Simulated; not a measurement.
# Li5SbO5 (C2/m): Sb_i (4-fold void), q = 0, part 2 of 2

One charge state (0) of a self-interstitial in Li5SbO5 (C2/m), run in a cell of 88 host atoms with 1 Sb put in.

Plane-wave PAW DFT, PBEsol; relaxation and single points of a defect supercell.

So far: The structure; Relaxing the atoms, PBEsol.

## (2) Relaxing the atoms, PBEsol (continued)

Level of this step: plane-wave PAW DFT, PBEsol; relaxation of all atoms of a defect supercell.

The steps of the relaxation:

```tsv
step	energy less that of the first step (eV)	largest force component (eV/Å)
1	0.0000	5.3319
2	-3.4822	2.3372
3	-4.8874	0.4022
4	-5.4524	0.5254
5	-5.6700	0.2845
6	-5.7690	0.2196
7	-5.7977	0.1364
8	-5.8049	0.1238
9	-5.8084	0.1878
10	-5.8287	0.0192
11	-5.8287	0.0194
```

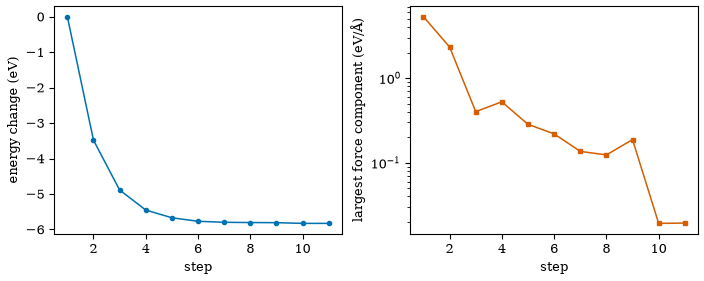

Energy and largest force along the relaxation.

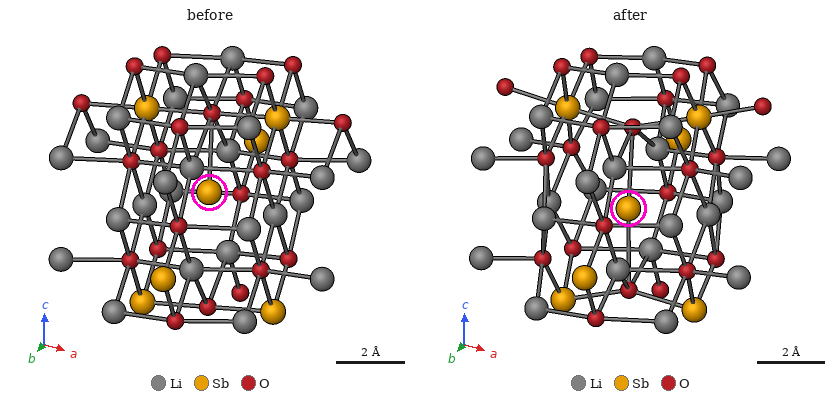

Before and after: the atoms that start within 5 Å of the centre. Sb89, which moves most, is ringed if it is among them.

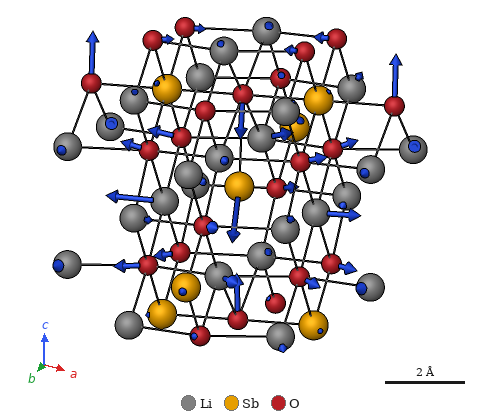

Displacements in the relaxation from the typed sites near the centre, exaggerated, the mean shift taken out; the longest in the cell stands for 0.57 Å.

The atoms that moved most (Å, from the sites as typed, ahead of the random displacement, the mean shift of all atoms taken out):

```tsv
atom	dx	dy	dz	length
Sb89	0.298	0.093	-0.478	0.571
Li24	-0.012	0.558	0.012	0.558
O85	-0.095	0.016	0.486	0.495
O74	0.091	0.010	-0.478	0.486
O8	-0.162	0.014	0.410	0.441
O19	0.150	0.019	-0.399	0.427
Li46	0.003	-0.399	0.004	0.399
O55	0.006	0.314	-0.030	0.315
```

The largest force component ends at 0.0194 eV/Å, within the tolerance of 0.02 eV/Å. The energy fell by 5.83 eV, counted from the randomly displaced start.

Neighbours of Sb89 at the end:

```tsv
atom	distance (Å)
O8	2.464
Li4	2.469
Li3	2.470
O19	2.473
Li24	2.478
Li46	2.507
Li5	2.563
Li1	2.564
```

## (3) Single point

The relaxed structure is kept and the sampling changed to a 2×2×2 shifted mesh. This run also reports how far each state near the gap is spread, and the spin density at the nuclei.

The sampling is now a 2×2×2 shifted mesh.

q0_M1.point/input.yaml

```yaml
crystal:
  checkpoint: "../q0_M1.relax.run"
  host: checkpoint
basis:
  ecutwfc: 420
  xc_grid: 2
hamiltonian:
  xc: pbesol
kpoints:
  mp_grid: { grid: [2, 2, 2], shift: [0.5, 0.5, 0.5] }
magnetization:
  spin_polarized: true
  initial_magnetization: 1
  spin_locking: { lock_magnetization: hard }
scf:
  occupations: { method: fermi_dirac, width: 0.01 }
  max_iter: 80
output:
  forces: true
  eigenvalues: true
  charged_corrections:
    epsilon: [3.28, 3.42, 3.24]
    static_epsilon: [[14.06, 0.0, 0.71], [0.0, 11.71, 0.0], [0.71, 0.0, 10.3]]
    defect_position: [0.242796, 0.242796, 0.293623]
  eigenstates: { localisation: true }
  populations: true
  efg: {}
checkpoint:
  read: "../q0_M1.relax.run"
  write: "../q0_M1.point.run"
  compress: false
  write_wavefunctions: false
  write_every: 100000
```

Command:

```
> dft run input.yaml --threads 4 --pin off --max-ram 7536MiB --backend cpu --events-out ev --progress --plain --runs-dir out
```

Numbers of over 12 decimals in the logs are rounded to 6 here.

The log of the run:

```text
[...]
crystal.checkpoint: the structure is that of <dir>, a `relax` run, at its step 11: its result, under pbesol at a charge of 0 e; 89 atoms read, 0 with a starting moment; crystal.structure_sha256 for this input is
Sb: output.efg is read without spin–orbit coupling, which moves field gradients at and beside such atoms by some per cent and up to a factor of two; PAW files take it under magnetization.noncollinear and magnetization.spin_orbit
[...]
Crystal: 89 atoms, lattice volume = 855.080 Å³
Basis set: ecut = 420 eV, 16739 PW (Γ), exchange–correlation on 144×144×160 points (8 copies of the dense FFT grid, shifted against one another)
Bands: 337, of which v1, the nominal top of the filled ones, is band 248 counted from 1 (247 counted from 0)
Symmetry: 1 space group operations
[...]
k-points: 4 of 8 (time reversal used)
[...]
Starting moments: Σ|m| = 1 μB on 89 of 89 sites; this step starts from the density that it was given
[...]
SCF iter   8: F=-88287.197074 eV  HF=-88287.197074 eV  |F-HF|=3.71e-9  |Δ(HF+E_count)|=   7.73e-8  Δρ=7.91e-7 (↑7.91e-7 ↓7.90e-7)  dr2=2.36e-8  dr2_m=1.58e-10  M=1.000 μB ∫|m|=1.083 μB  ethr=2.02e-11  ⟨swp⟩=10.9  Hψ=12422  notcnv=0
SCF 1 converged in 8 iterations: F = -88287.197074 eV  dr2 = 2.36e-8
[...]
SCF converged after 8 iterations
Stability checked in part: among states of this total moment the steps that led to this state did not find it unstable. No probe was made; neither looks for a lower state of another moment (fixed_total_moment; see scf.lower_state_search)
Magnetization: 1.0000 μB (248.0000 up, 247.0000 down)
Absolute magnetization: 1.0872 μB (∫|ρ↑−ρ↓|, with the PAW one-centre terms)
[...]
Per-site moments (μB) at R_I (Å): [(-0.000474884, 0.768787), (-1.9890198106735614e-5, 0.815031), (-0.000495046, 0.784938), [... 86 left out ...]
Free energy (F): -88287.197074 eV
[...]
Internal energy: -88287.197074 eV  (E = F + TS)
E sigma→0 (E₀):  -88287.197074 eV
Fermi energy:    8.383851 (↑ 8.340029, ↓ 8.383859) eV
[...]
--- Forces (eV/Å), atoms counted from 1 ---
  atom   1  Li     0.01176567     0.00343493    -0.00915534
  atom   2  Li    -0.00089151    -0.00051221     0.00117106
  atom   3  Li    -0.00242044    -0.00398680    -0.01363542
  atom   4  Li     0.01641211     0.00829635     0.01976192
  [... 14 atoms left out ...]
  atom  19  O     -0.00981943    -0.00388936     0.01149237
  [... 4 atoms left out ...]
  atom  24  Li     0.00318095     0.00410079    -0.00216204
  [... 6 atoms left out ...]
  atom  31  O      0.00389977     0.00976210     0.04141435
  [... 14 atoms left out ...]
  atom  46  Li    -0.00614029     0.00912177     0.00086061
  [... 4 atoms left out ...]
  atom  51  O     -0.01788303     0.01671227     0.02293485
  [... 1 atom left out ...]
  atom  53  O     -0.00275121    -0.02248124     0.03484465
  [... 35 atoms left out ...]
  atom  89  Sb     0.00104272     0.01152380    -0.00519800
  max |Σ_I F_I| component: 3.95e-6 eV/Å
--- PAW observables at the nuclei: V_zz in 10²¹ V/m², potentials from the cell's mean, atoms counted from 1 ---
  atom   1  Li V_zz =    -0.126781   η = 0.8641   by run symmetry: allowed
            electrostatic potential = -169.902980 V   contact ρ = 93.058235 e/Å³   contact ρ_s (e/Å³): all electrons -0.005941, valence -0.005916
  [... 2 lines on atoms farther from the defect left out ...]
  atom   3  Li V_zz =    -0.143141   η = 0.9219   by run symmetry: allowed
[...]
atom   4  Li V_zz =    -0.145970   η = 0.9235   by run symmetry: allowed
[...]
atom  19  O  V_zz =    +8.092056   η = 0.8530   by run symmetry: allowed
[...]
atom  24  Li V_zz =    +0.357711   η = 0.5550   by run symmetry: allowed
[...]
atom  31  O  V_zz =    +8.242800   η = 0.3168   by run symmetry: allowed
[...]
atom  46  Li V_zz =    +0.322425   η = 0.2093   by run symmetry: allowed
[...]
atom  51  O  V_zz =    +7.750712   η = 0.3072   by run symmetry: allowed
[...]
atom  53  O  V_zz =    +8.564099   η = 0.2761   by run symmetry: allowed
[...]
atom  89  Sb V_zz =  +108.933387   η = 0.9961   by run symmetry: allowed
[...]
--- Band table (eV; the first three rows and the last of 8) ---
[...]
[... further k-points left out ...]
--- Löwdin populations: 89 sites ---
  site symbol       q [e]    m [muB]
     0     Li      2.2819    -0.0015
     1     Li      2.2422    -0.0001
     2     Li      2.2875    -0.0015
     3     Li      2.2873    -0.0015
  [... 14 atoms left out ...]
    18      O      6.8919    -0.0048
  [... 4 atoms left out ...]
    23     Li      2.2734     0.0074
  [... 6 atoms left out ...]
    30      O      7.0464     0.0202
  [... 14 atoms left out ...]
    45     Li      2.2726     0.0088
  [... 4 atoms left out ...]
    50      O      7.0671     0.0249
  [... 1 atom left out ...]
    52      O      7.0386     0.0257
  [... 35 atoms left out ...]
    88     Sb     15.1500     0.7669
  spilling = 0.009276 (of n_electrons = 495.000000)
```

The job ended after 5 min (4 threads of Arm Neoverse V1, shared host; peak memory 5.8 GiB; 19 min of CPU time).

Under PBEsol at a 2×2×2 shifted mesh the largest force component on this structure is 0.06 eV/Å.

From eigenstates.tsv, first k-point; energies on the run's zero. The participation number counts the atoms that a state is spread over, of 89; bands count from 0.

```tsv
spin	band	energy (eV)	occupation	participation	largest share on	share
down	241	5.208	1.00	38.4	O76	0.04
down	242	5.226	1.00	34.7	O20	0.06
down	243	5.246	1.00	23.1	O30	0.08
down	244	5.269	1.00	22.1	O41	0.09
down	245	5.299	1.00	20.1	O32	0.09
down	246	8.045	1.00	5.6	Sb89	0.40
down	247	8.727	0.00	4.5	Sb89	0.44
down	248	9.007	0.00	63.5	Sb39	0.03
down	249	9.242	0.00	55.7	Sb89	0.04
down	250	9.428	0.00	53.8	Sb17	0.04
down	251	9.621	0.00	40.4	Sb72	0.06
up	242	5.217	1.00	38.9	O20	0.05
up	243	5.241	1.00	18.8	O30	0.10
up	244	5.266	1.00	19.5	O63	0.10
up	245	5.277	1.00	21.9	O64	0.08
up	246	7.873	1.00	4.8	Sb89	0.43
up	247	7.893	1.00	5.5	Sb89	0.40
up	248	8.990	0.00	62.3	Sb39	0.04
up	249	9.210	0.00	52.8	Sb89	0.05
up	250	9.419	0.00	53.5	Sb17	0.04
up	251	9.607	0.00	38.6	Sb72	0.06
up	252	10.177	0.00	8.5	Sb89	0.30
```

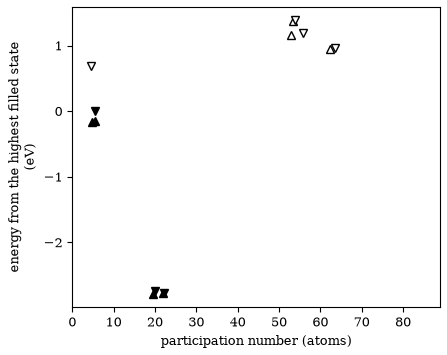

States next to the filling edge at the first k-point: energy against spread. Filled marks are occupied, open marks empty; triangles up and down are the spins.

Under PBEsol at the first k-point of a 2×2×2 shifted mesh, the highest filled state is spin down, spread over 6 of 89 atoms, and the lowest empty one, 0.68 eV above it, is spin down, spread over 5 of 89 atoms.

Löwdin populations of the atoms near the centre, and their excess over far atoms of the same element, which can also hold differences between inequivalent host sites (the log counts sites from 0):

```tsv
atom	distance from the centre (Å)	electrons	excess
Sb89	0.57	15.150	2.270
O19	1.92	6.892	-0.150
Li1	2.15	2.282	0.026
Li3	2.27	2.287	0.031
Li46	2.48	2.273	0.016
Li24	2.63	2.273	0.017
Li4	2.75	2.287	0.031
O31	2.78	7.046	0.004
```

The largest moments in the atoms' spheres: Sb89 0.24, O55 0.03, O29 0.03, O53 0.02, O51 0.02, O32 0.02 μB.

Isotropic hyperfine couplings from the contact spin densities (Fermi contact term with core polarisation, no dipolar part), the largest:

```tsv
atom	isotope	distance from the centre (Å)	contact spin density (e/Å³)	A (MHz)
Sb89	121Sb	0.57	-1.35	-215.4
Sb83	121Sb	4.85	-0.140	-22.4
Sb6	121Sb	4.92	-0.139	-22.2
Li46	7Li	2.48	0.0742	19.1
O55	17O	3.31	0.202	-18.1
O29	17O	2.90	0.194	-17.4
Li24	7Li	2.63	0.0608	15.6
O51	17O	2.84	0.169	-15.2
O33	17O	3.27	0.168	-15.1
O53	17O	2.82	0.151	-13.5
```

## (4) What came out

```
charge                                                                 : 0
total moment                                                           : 1.00 μB, locked in the input
energy gained in the first finished relaxation of this state as set up : 5.83 eV, from the start as set up
largest displacement from the places given at the start                : 0.57 Å
neighbours of Sb89                                                     : O 2.46, Li 2.47, Li 2.47, O 2.47, Li 2.48, Li 2.51, Li 2.56, Li 2.56 Å
highest filled state at the first k-point                              : spin down, spread over 6 of 89 atoms
lowest empty state at the first k-point                                : 0.68 eV above it, spin down, spread over 5 of 89 atoms
largest contact hyperfine coupling                                     : -215 MHz (121Sb, Sb89)
```

**Reading.** At charge 0 the cell relaxes by 5.83 eV from its start (a figure that depends in part on that start) in its first finished relaxation; after the last one (PBEsol) atoms stand up to 0.57 Å from the places given at the start; at the first k-point the highest filled state is spread over 6 of 89 atoms and the lowest empty one lies 0.68 eV above it. The energy fell by 5.829 eV from the randomly displaced start; against the sites as typed, Sb89 ends farthest off, by 0.57 Å, once the mean shift is taken out. Atoms in the farther half of the cell moved by 0.10 Å (median): the host may distort by itself, the coarse k-points may move its atoms, or the cell is too small for the defect's strain, so these moves and energies may not be those of an isolated defect. Keep in mind: the images are only 8.1 Å apart; PBEsol makes the gap too small and tends to spread out bound carriers; spin–orbit coupling, which can matter with heavy atoms, is left out.

[Logs are printed without paths, hosts, clocks, repeated set-up lines and the standing remarks that a program may print on its own settings, such as how far it seeks lower states.]

[Hosts, paths, dates, database ids (printed as entryN), source tags and the programs' standing remarks are cut or masked in the printed files.]

[A defect's name tells the site on which it was built; relaxed atoms can leave that site.]

[For some hosts the program warned that the k-mesh of the response run may be too coarse for force constants and the static dielectric constant; such warnings are not shown here.]
